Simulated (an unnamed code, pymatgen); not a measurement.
# The cell of ThSiO₄ by four functionals, against the measured one

ThSiO₄ in the tetragonal space group I4₁/amd, with a = 7.133 Å and c = 6.319 Å, as measured (doi:10.1107/S0567740878004951). The cell and the atoms were relaxed at zero pressure with four functionals in the unnamed code.

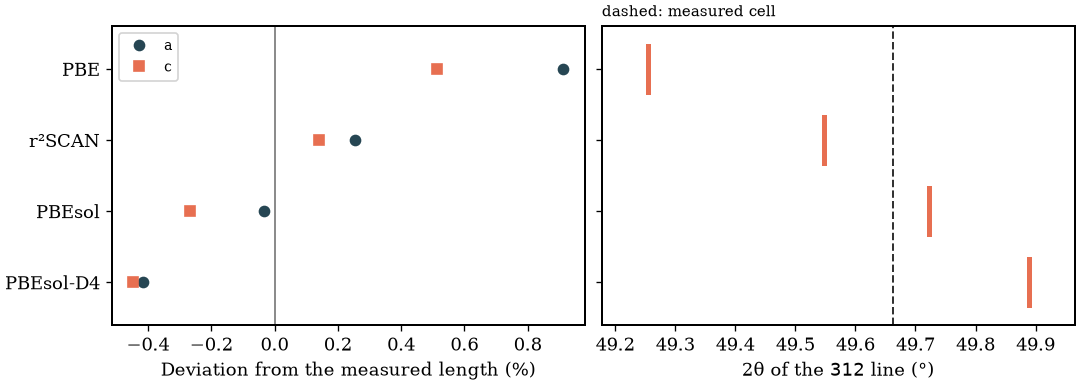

PBEsol comes closest to the measured volume (−0.3 %); PBEsol-D4 gives the smallest cell (−1.3 %) and PBE the largest (+2.4 %). The dispersion correction in PBEsol-D4 makes the cell's volume 0.9 % smaller than with PBEsol alone. In a powder pattern that matters: with Cu Kα radiation (1.5418 Å) the (312) line stands at 49.66° for the measured cell and between 49.25° and 49.89° for the computed ones. The computed cells leave out thermal expansion and zero-point motion, which usually make a real cell slightly larger; the temperature of the measurement isn't recorded.

```
functional  a (Å)  c (Å)  volume (%)
  measured  7.133  6.319            
 PBEsol-D4  7.103  6.291        −1.3
    PBEsol  7.130  6.302        −0.3
    r²SCAN  7.151  6.328        +0.7
       PBE  7.198  6.351        +2.4
```

What the underlying runs cost (ThSiO4), all on 4 threads of Arm Neoverse V1, shared host:

| program | run | level | atoms | k-mesh | cutoff | wall time |
| --- | --- | --- | --- | --- | --- | --- |
| pymatgen | X-ray powder pattern | – | – | – | – | 2 s |
| unnamed code | cell relaxation | PBEsol | 12 | 6×6×6 | 420 eV | 34 s |
| unnamed code | cell relaxation | PBEsol-D4 | 12 | 6×6×6 | 420 eV | 34 s |
| unnamed code | cell relaxation | r2SCAN | 12 | 6×6×6 | 500 eV | 55 s |
| unnamed code | cell relaxation | PBE | 12 | 6×6×6 | 420 eV | 36 s |
